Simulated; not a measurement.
System: InSe (layers cut from the bulk crystal).

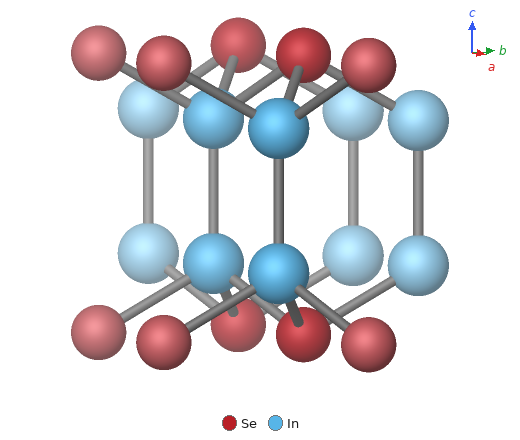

The structure (selenium red, indium blue). 2×1×1 cells are drawn. Some periodic images of atoms are drawn too.

The cell holds 4 atoms: 2 Se and 2 In. Its edges and angles: a = 4.028 Å, b = 4.028 Å, c = 34.000 Å, α = 90.0°, β = 90.0°, γ = 120.0°. It derives from InSe. Vacuum lies along c.

```xyz
4
Lattice="4.0284 0.0000 0.0000 -2.0142 3.4887 0.0000 0.0000 0.0000 34.0000" Properties=species:S:1:pos:R:3
Se    0.0000    2.3258   14.3084
In    2.0142    1.1629   15.6028
In    2.0142    1.1629   18.3972
Se    0.0000    2.3258   19.6916
```

The structure was relaxed with PBE-D3(BJ). At the settings of the band run the largest force is still 0.07 eV/Å. The runs that relaxed it are not among those shown. PAW set soft_2, made with PBE.

Gaps computed with an electronic-structure code without a self-energy: PBE 1.62 eV and HSE06 2.40 eV.

**Question.** Estimate the G0W0@PBE gap with 6×6×1 mesh, 635 empty bands, screening to 70 eV, default PAW files.

About 2.82 eV: on its mesh the run moves the gap from 1.62 eV by +1.20 eV. Among the scalar-relativistic levels given, HSE06 is nearest (−0.42 eV). Bands and cutoff are finite, so the gap is not at the basis limit. The miss can reach some tenths of an eV and take either sign; the mesh is an error of its own. The mesh in the plane is coarse for a sheet; gap and any exciton binding can still move on denser ones. The many-body steps are scalar-relativistic: spin-orbit coupling is not in them.

Run times and hardware (InSe, 4 atoms, k-mesh 6×6×1, cutoff 420 eV), all on 1 × NVIDIA H100 80GB HBM3 (shared by up to 6 runs) with 3 threads of AMD EPYC 7R13 (Zen 3), shared host:

| run | level | empty bands | screening cutoff | frequencies | wall time |
| --- | --- | --- | --- | --- | --- |
| SCF and bands | PBE | – | – | – | 11 s |
| G0W0 | PBE | 635 | 70 eV | contour deformation | 65 s |
| SCF and bands | HSE06 | – | – | – | 36 s |

[Paths, hosts, dates, memory and timing lines, banners, echoed tables and standing remarks are left out of the program output.]

[Logs are printed without paths, hosts, clocks, repeated set-up lines and the standing remarks that a program may print on its own settings, such as how far it seeks lower states.]

[Runs of the session that timed out or met a known fault of the program may be left out.]

[Cells called generated may have been cut or substituted from an entry of the Crystallography Open Database or the Materials Project.]

[Hosts, paths, dates, database ids (printed as entryN), source tags and the programs' standing remarks are cut or masked in the printed files.]
